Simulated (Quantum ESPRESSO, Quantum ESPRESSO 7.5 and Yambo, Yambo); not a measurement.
## A GW chain in Yambo: BeTe (F-43m)

Wanted: ground state, empty states, screening and self-energy for BeTe (F-43m).

Main program and level: Quantum ESPRESSO 7.5 and Yambo 5.3.0; PBE and many-body steps on it, plane waves.

The database entry behind the starting cell differs from later determinations by our own check (an axis about 1.5 % short against later determinations), so it need not match the best structure at ambient conditions.

### Step 1. The structure

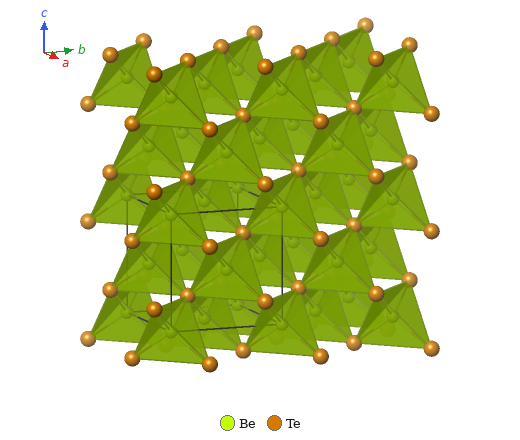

Start, viewed slightly off an axis; beryllium green, tellurium orange. 1×2×2 cells are drawn. This picture shows the conventional cell, with its axes. Some periodic images of atoms are drawn too.

As a file:

```cif
data_structure
_symmetry_space_group_name_H-M 'P 1'
_symmetry_Int_Tables_number 1
_cell_length_a 3.9174
_cell_length_b 3.9174
_cell_length_c 3.9174
_cell_angle_alpha 60.000
_cell_angle_beta 60.000
_cell_angle_gamma 60.000
_cell_volume 42.51
loop_
_atom_site_label
_atom_site_type_symbol
_atom_site_fract_x
_atom_site_fract_y
_atom_site_fract_z
_atom_site_occupancy
Be1 Be 0.00000 0.00000 0.00000 1
Te2 Te 0.25000 0.25000 0.25000 1
```

The cell and positions come from the Crystallography Open Database and are kept as given unless a step says otherwise. Spin-orbit coupling is left out unless a step names it.

### Step 2. Ground state

This step: Quantum ESPRESSO 7.5; DFT, PBE, plane waves, norm-conserving pseudopotentials.

The ground-state density comes first.

File pw.in:

```
&control
  calculation = 'scf'
  prefix = 'x'
  outdir = 'o'
  pseudo_dir = 'pseudo'
/
&system
  ibrav = 0
  nat = 2
  ntyp = 2
  ecutwfc = 76.0
  nbnd = 15
  force_symmorphic = .true.
/
&electrons
  conv_thr = 1e-10
  electron_maxstep = 80
  mixing_beta = 0.5
/
ATOMIC_SPECIES
  Be 9.012 Be.upf
  Te 127.6 Te.upf
CELL_PARAMETERS angstrom
  0.0000000000 2.7700000000 2.7700000000
  2.7700000000 0.0000000000 2.7700000000
  2.7700000000 2.7700000000 -0.0000000000
ATOMIC_POSITIONS crystal
  Be 0.0000000000 0.0000000000 0.0000000000
  Te 0.2500000000 0.2500000000 0.2500000000
K_POINTS automatic
  6 6 6 0 0 0
```

Launch:

```bash
OMP_NUM_THREADS=1 mpirun -n 4 pw.x -nk 4 -in pw.in > pw.out
```

The log of the run:

```text
Program PWSCF v.7.5 starts

     This program is part of the open-source Quantum ESPRESSO suite
     for quantum simulation of materials; please cite
         "P. Giannozzi et al., J. Phys.:Condens. Matter 21 395502 (2009);
         "P. Giannozzi et al., J. Phys.:Condens. Matter 29 465901 (2017);
         "P. Giannozzi et al., J. Chem. Phys. 152 154105 (2020);
     in publications or presentations arising from this work. More details at
     Message from routine setup:
     using ibrav=0 with symmetry is DISCOURAGED, use correct ibrav instead

     G-vector sticks info

     bravais-lattice index     =            0
     lattice parameter (alat)  =       7.4028  a.u.
     unit-cell volume          =     286.8573 (a.u.)^3
     number of atoms/cell      =            2
     number of atomic types    =            2
     number of electrons       =        20.00
     number of Kohn-Sham states=           15
     kinetic-energy cutoff     =      76.0000  Ry
     charge density cutoff     =     304.0000  Ry
     scf convergence threshold =      1.0E-10
     mixing beta               =       0.5000
     number of iterations used =            8  plain     mixing
     Exchange-correlation= PBE
                           (   1   4   3   4   0   0   0)

     celldm(1)=   7.402759  celldm(2)=   0.000000  celldm(3)=   0.000000
     celldm(4)=   0.000000  celldm(5)=   0.000000  celldm(6)=   0.000000

     crystal axes: (cart. coord. in units of alat)
               a(1) = (   0.000000   0.707107   0.707107 )
               a(2) = (   0.707107   0.000000   0.707107 )
               a(3) = (   0.707107   0.707107  -0.000000 )

     reciprocal axes: (cart. coord. in units 2 pi/alat)
               b(1) = ( -0.707107  0.707107  0.707107 )
               b(2) = (  0.707107 -0.707107  0.707107 )
               b(3) = (  0.707107  0.707107 -0.707107 )
     Pseudo is Norm-conserving, Zval =  4.0
     Generated using ONCVPSP code by D. R. Hamann
     Using radial grid of 1358 points,  4 beta functions with:
     Pseudo is Norm-conserving + core correction, Zval = 16.0
     Generated using ONCVPSP code by D. R. Hamann
     Using radial grid of 1294 points,  6 beta functions with:
     Be                4.00     9.01200     Be( 1.00)
     Te               16.00   127.60000     Te( 1.00)

     24 Sym. Ops. (no inversion) found

   Cartesian axes

     site n.     atom                  positions (alat units)
         1        Be     tau(   1) = (   0.0000000   0.0000000   0.0000000  )
         2        Te     tau(   2) = (   0.3535534   0.3535534   0.3535534  )

     number of k points=    16
                       cart. coord. in units 2pi/alat
        k(    1) = (   0.0000000   0.0000000   0.0000000), wk =   0.0092593
        k(    2) = (   0.1178511   0.1178511  -0.1178511), wk =   0.0740741
        k(    3) = (   0.2357023   0.2357023  -0.2357023), wk =   0.0740741
        k(    4) = (  -0.3535534  -0.3535534   0.3535534), wk =   0.0370370
        k(    5) = (   0.2357023   0.0000000  -0.0000000), wk =   0.0555556
        k(    6) = (   0.3535534   0.1178511  -0.1178511), wk =   0.2222222
        k(    7) = (  -0.2357023  -0.4714045   0.4714045), wk =   0.2222222
        k(    8) = (  -0.1178511  -0.3535534   0.3535534), wk =   0.2222222
        k(    9) = (   0.0000000  -0.2357023   0.2357023), wk =   0.1111111
        k(   10) = (   0.4714045   0.0000000  -0.0000000), wk =   0.0555556
     [... 4 further rows ...]
        k(   15) = (  -0.1178511  -0.3535534   0.5892557), wk =   0.2222222
        k(   16) = (  -0.7071068   0.2357023   0.0000000), wk =   0.1111111

     Dense  grid:    25749 G-vectors     FFT dimensions: (  45,  45,  45)

     Initial potential from superposition of free atoms

     starting charge      19.9996, renormalised to      20.0000
     Starting wfcs are   11 randomized atomic wfcs +    4 random wfcs

     per-process dynamical memory:    23.8 Mb

     Self-consistent Calculation

     iteration #  1     ecut=    76.00 Ry     beta= 0.50

     Threshold (ethr) on eigenvalues was too large:
     Diagonalizing with lowered threshold

     total energy              =    -237.67425218 Ry
     estimated scf accuracy    <       0.04024799 Ry

     iteration #  2     ecut=    76.00 Ry     beta= 0.50

     total energy              =    -237.67660981 Ry
     estimated scf accuracy    <       0.00447788 Ry

     iteration #  3     ecut=    76.00 Ry     beta= 0.50

     total energy              =    -237.67684614 Ry
     estimated scf accuracy    <       0.00033295 Ry

     iteration #  4     ecut=    76.00 Ry     beta= 0.50

     total energy              =    -237.67687294 Ry
     estimated scf accuracy    <       0.00001246 Ry

     iteration #  5     ecut=    76.00 Ry     beta= 0.50

     total energy              =    -237.67687427 Ry
     estimated scf accuracy    <       0.00000039 Ry

     iteration #  6     ecut=    76.00 Ry     beta= 0.50

     total energy              =    -237.67687433 Ry
     estimated scf accuracy    <       0.00000002 Ry

     iteration #  7     ecut=    76.00 Ry     beta= 0.50

     total energy              =    -237.67687433 Ry
     estimated scf accuracy    <          9.7E-10 Ry

     iteration #  8     ecut=    76.00 Ry     beta= 0.50

     total energy              =    -237.67687433 Ry
     estimated scf accuracy    <          3.1E-10 Ry

     iteration #  9     ecut=    76.00 Ry     beta= 0.50

     End of self-consistent calculation

          k = 0.0000 0.0000 0.0000 (  3143 PWs)   bands (ev):

   -91.8186 -27.9676 -27.9676 -27.9676 -27.9532 -27.9532  -4.1965   8.4374
     8.4374   8.4374  12.0433  12.0433  12.0433  12.6444  17.0120

          k = 0.1179 0.1179-0.1179 (  3224 PWs)   bands (ev):

   -91.8193 -27.9670 -27.9667 -27.9667 -27.9530 -27.9530  -3.9193   6.3498
     8.0267   8.0267  12.0304  12.6267  12.6267  14.5635  17.6041

          k = 0.2357 0.2357-0.2357 (  3203 PWs)   bands (ev):

   -91.8191 -27.9658 -27.9650 -27.9650 -27.9524 -27.9524  -3.2174   3.7506
     7.4512   7.4512  11.7793  13.0874  13.0874  16.3978  18.1405

          k =-0.3536-0.3536 0.3536 (  3214 PWs)   bands (ev):

     [... further k-points ...]

     highest occupied, lowest unoccupied level (ev):     8.4374   10.3016

!    total energy              =    -237.67687434 Ry
     estimated scf accuracy    <          2.4E-12 Ry

     The total energy is the sum of the following terms:
     one-electron contribution =    -113.53879803 Ry
     hartree contribution      =      58.96166217 Ry
     xc contribution           =     -54.17437576 Ry
     ewald contribution        =    -128.92536272 Ry

     convergence has been achieved in   9 iterations

     XML data file, charge density, pseudopotentials, collected wavefunctions

=------------------------------------------------------------------------------=
   JOB DONE.
=------------------------------------------------------------------------------=
```

Run time: 5.1 s. Hardware: 4 MPI ranks of Arm Neoverse V1, shared host; peak memory 0.23 GiB; 20 s of CPU time.

This step gave:

| Item | Value |
| --- | --- |
| total energy | -3233.7586 eV |
| gap | 1.864 eV |
| k of the valence top | 0, 0, 0 |
| k of the conduction bottom | 0, -0.5, -0.5 |
| least direct gap | 3.606 eV |

The gap is indirect, with the least direct gap 1.74 eV higher.

### Step 3. Bands along the symmetry lines

Levels along a band path, at the cheap level, show where the edges lie and whether the meshes to come will hold them.

File pw.in:

```
&control
  calculation = 'bands'
  prefix = 'x'
  outdir = 'o'
  pseudo_dir = 'pseudo'
/
&system
  ibrav = 0
  nat = 2
  ntyp = 2
  ecutwfc = 76.0
  nbnd = 16
  force_symmorphic = .true.
/
&electrons
  conv_thr = 1e-9
  electron_maxstep = 80
  diago_full_acc = .true.
  diago_thr_init = 5e-6
/
ATOMIC_SPECIES
  Be 9.012 Be.upf
  Te 127.6 Te.upf
CELL_PARAMETERS angstrom
  0.0000000000 2.7700000000 2.7700000000
  2.7700000000 0.0000000000 2.7700000000
  2.7700000000 2.7700000000 -0.0000000000
ATOMIC_POSITIONS crystal
  Be 0.0000000000 0.0000000000 0.0000000000
  Te 0.2500000000 0.2500000000 0.2500000000
K_POINTS crystal
  50
  0.00000000 0.00000000 0.00000000 1
  -0.06250000 -0.06250000 0.00000000 1
  -0.12500000 -0.12500000 0.00000000 1
  -0.18750000 -0.18750000 0.00000000 1
  -0.25000000 -0.25000000 0.00000000 1
  -0.31250000 -0.31250000 0.00000000 1
  -0.37500000 -0.37500000 0.00000000 1
  -0.43750000 -0.43750000 0.00000000 1
  -0.50000000 -0.50000000 0.00000000 1
  -0.48437500 -0.48437500 0.03125000 1
  -0.46875000 -0.46875000 0.06250000 1
  -0.45312500 -0.45312500 0.09375000 1
  -0.43750000 -0.43750000 0.12500000 1
  -0.42187500 -0.42187500 0.15625000 1
  -0.40625000 -0.40625000 0.18750000 1
  -0.39062500 -0.39062500 0.21875000 1
  -0.37500000 -0.37500000 0.25000000 1
  -0.37500000 0.00000000 0.37500000 1
  -0.32812500 0.00000000 0.32812500 1
  -0.28125000 0.00000000 0.28125000 1
  -0.23437500 0.00000000 0.23437500 1
  -0.18750000 0.00000000 0.18750000 1
  -0.14062500 0.00000000 0.14062500 1
  -0.09375000 0.00000000 0.09375000 1
  -0.04687500 0.00000000 0.04687500 1
  0.00000000 0.00000000 0.00000000 1
  0.00000000 0.00000000 0.06250000 1
  0.00000000 0.00000000 0.12500000 1
  0.00000000 0.00000000 0.18750000 1
  0.00000000 0.00000000 0.25000000 1
  0.00000000 0.00000000 0.31250000 1
  0.00000000 0.00000000 0.37500000 1
  0.00000000 0.00000000 0.43750000 1
  -0.00000000 -0.00000000 0.50000000 1
  -0.06250000 -0.03125000 0.46875000 1
  -0.12500000 -0.06250000 0.43750000 1
  -0.18750000 -0.09375000 0.40625000 1
  -0.25000000 -0.12500000 0.37500000 1
  -0.31250000 -0.15625000 0.34375000 1
  -0.37500000 -0.18750000 0.31250000 1
  -0.43750000 -0.21875000 0.28125000 1
  -0.50000000 -0.25000000 0.25000000 1
  -0.50000000 -0.28125000 0.21875000 1
  -0.50000000 -0.31250000 0.18750000 1
  -0.50000000 -0.34375000 0.15625000 1
  -0.50000000 -0.37500000 0.12500000 1
  -0.50000000 -0.40625000 0.09375000 1
  -0.50000000 -0.43750000 0.06250000 1
  -0.50000000 -0.46875000 0.03125000 1
  -0.50000000 -0.50000000 0.00000000 1
```

The log of the run:

```text
[banner, memory and clock lines left out]
Program PWSCF v.7.5 starts

     Atomic positions and unit cell read from directory:
     o/x.save/

     Message from routine setup:
     using ibrav=0 with symmetry is DISCOURAGED, use correct ibrav instead

     G-vector sticks info

     bravais-lattice index     =            0
     lattice parameter (alat)  =       7.4028  a.u.
     unit-cell volume          =     286.8573 (a.u.)^3
     number of atoms/cell      =            2
     number of atomic types    =            2
     number of electrons       =        20.00
     number of Kohn-Sham states=           16
     kinetic-energy cutoff     =      76.0000  Ry
     charge density cutoff     =     304.0000  Ry
     Exchange-correlation= PBE
                           (   1   4   3   4   0   0   0)

     celldm(1)=   7.402759  celldm(2)=   0.000000  celldm(3)=   0.000000
     celldm(4)=   0.000000  celldm(5)=   0.000000  celldm(6)=   0.000000

     crystal axes: (cart. coord. in units of alat)
               a(1) = (   0.000000   0.707107   0.707107 )
               a(2) = (   0.707107   0.000000   0.707107 )
               a(3) = (   0.707107   0.707107  -0.000000 )

     reciprocal axes: (cart. coord. in units 2 pi/alat)
               b(1) = ( -0.707107  0.707107  0.707107 )
               b(2) = (  0.707107 -0.707107  0.707107 )
               b(3) = (  0.707107  0.707107 -0.707107 )
     Pseudo is Norm-conserving, Zval =  4.0
     Generated using ONCVPSP code by D. R. Hamann
     Using radial grid of 1358 points,  4 beta functions with:
     Pseudo is Norm-conserving + core correction, Zval = 16.0
     Generated using ONCVPSP code by D. R. Hamann
     Using radial grid of 1294 points,  6 beta functions with:
     Be                4.00     9.01200     Be( 1.00)
     Te               16.00   127.60000     Te( 1.00)

     24 Sym. Ops. (no inversion) found

   Cartesian axes

     site n.     atom                  positions (alat units)
         1        Be     tau(   1) = (   0.0000000   0.0000000   0.0000000  )
         2        Te     tau(   2) = (   0.3535534   0.3535534   0.3535534  )

     number of k points=    50
                       cart. coord. in units 2pi/alat
        k(    1) = (   0.0000000   0.0000000   0.0000000), wk =   0.0400000
        k(    2) = (   0.0000000   0.0000000  -0.0883883), wk =   0.0400000
        k(    3) = (   0.0000000   0.0000000  -0.1767767), wk =   0.0400000
[...]
[... 38 further rows ...]
        k(   49) = (   0.0441942  -0.0000000  -0.7071068), wk =   0.0400000
        k(   50) = (   0.0000000   0.0000000  -0.7071068), wk =   0.0400000

     Dense  grid:    25749 G-vectors     FFT dimensions: (  45,  45,  45)

     The potential is recalculated from file :
     o/x.save/charge-density

     Starting wfcs are   11 randomized atomic wfcs +    5 random wfcs

     Band Structure Calculation

     End of band structure calculation

          k = 0.0000 0.0000 0.0000 (  3143 PWs)   bands (ev):

   -91.8186 -27.9676 -27.9676 -27.9676 -27.9532 -27.9532  -4.1965   8.4374
     8.4374   8.4374  12.0433  12.0433  12.0433  12.6444  17.0120  19.0089

          k = 0.0000 0.0000-0.0884 (  3195 PWs)   bands (ev):

   -91.8190 -27.9677 -27.9673 -27.9673 -27.9533 -27.9530  -4.1432   8.1004
[...]
k = 0.0000 0.0000-0.1768 (  3203 PWs)   bands (ev):

[...]
k =-0.0000 0.0000-0.2652 (  3211 PWs)   bands (ev):

[...]
k = 0.0000 0.0000-0.3536 (  3207 PWs)   bands (ev):

[...]
k = 0.0000-0.0000-0.4419 (  3210 PWs)   bands (ev):

[...]
k =-0.0000 0.0000-0.5303 (  3206 PWs)   bands (ev):

[...]
k = 0.0000-0.0000-0.6187 (  3226 PWs)   bands (ev):

[...]
k = 0.5303-0.0000-0.5303 (  3200 PWs)   bands (ev):

[...]
k = 0.0000 0.0000 0.0000 (  3143 PWs)   bands (ev):

[...]
k = 0.1326 0.0000-0.7071 (  3222 PWs)   bands (ev):

[...]
k = 0.0884-0.0000-0.7071 (  3222 PWs)   bands (ev):

[...]
k = 0.0442-0.0000-0.7071 (  3242 PWs)   bands (ev):

[...]
k = 0.0000 0.0000-0.7071 (  3250 PWs)   bands (ev):

   -91.8196 -27.9694 -27.9596 -27.9596 -27.9556 -27.9499  -2.1909   3.0670
     5.6143   5.6143  10.3016  11.0598  18.5571  18.5572  20.4317  22.0566

     XML data file, pseudopotentials, collected wavefunctions
```

Run time: 4.9 s. Hardware: 4 MPI ranks; peak memory 0.21 GiB; 19 s of CPU time.

Numbers from this step:

- gap: 1.864 eV
- k of the valence top: 0, 0, 0
- k of the conduction bottom: -0.5, -0.5, 0
- least direct gap: 3.606 eV

The gap is 1.864 eV, as in the run before at this level.

The electronic bands at the labelled points (eV, zero at the top of the highest filled band):

```
    point  band 7  band 8  band 9  band 10  band 11  band 12  band 13  band 14
        Γ  -12.63    0.00    0.00     0.00     3.61     3.61     3.61     4.21
        X  -10.63   -5.37   -2.82    -2.82     1.86     2.62    10.12    10.12
        U  -10.65   -4.99   -4.15    -2.39     2.65     5.35     8.15     8.54
jump to K  -10.65   -4.99   -4.15    -2.39     2.65     5.35     8.15     8.54
        Γ  -12.63    0.00    0.00     0.00     3.61     3.61     3.61     4.21
        L  -11.17   -5.85   -1.21    -1.21     3.24     4.60     4.60     7.93
        W  -10.59   -4.79   -3.95    -3.44     5.33     5.57     5.73     6.44
        X  -10.63   -5.37   -2.82    -2.82     1.86     2.62    10.12    10.12
```

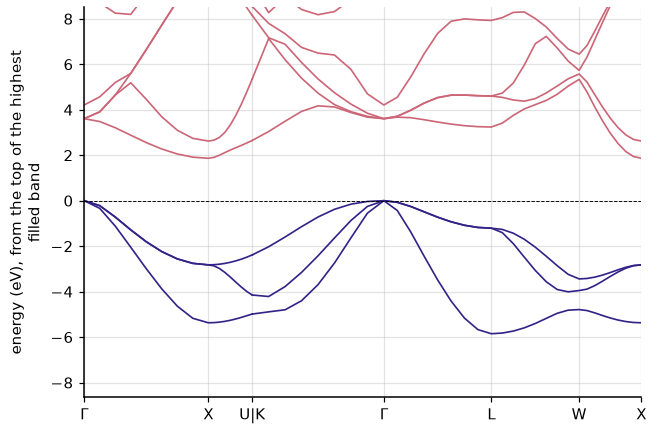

Electronic bands along the path; lines of filled and empty bands in two colours.

[end of part 1 of 3]

[Paths, hosts, dates, memory and timing lines, banners, echoed tables and standing remarks are left out of the program output.]

[Logs are printed without paths, hosts, clocks, repeated set-up lines and the standing remarks that a program may print on its own settings, such as how far it seeks lower states.]

[Runs of the session that timed out or met a known fault of the program may be left out.]

[Hosts, paths, dates, database ids (printed as entryN), source tags and the programs' standing remarks are cut or masked in the printed files.]
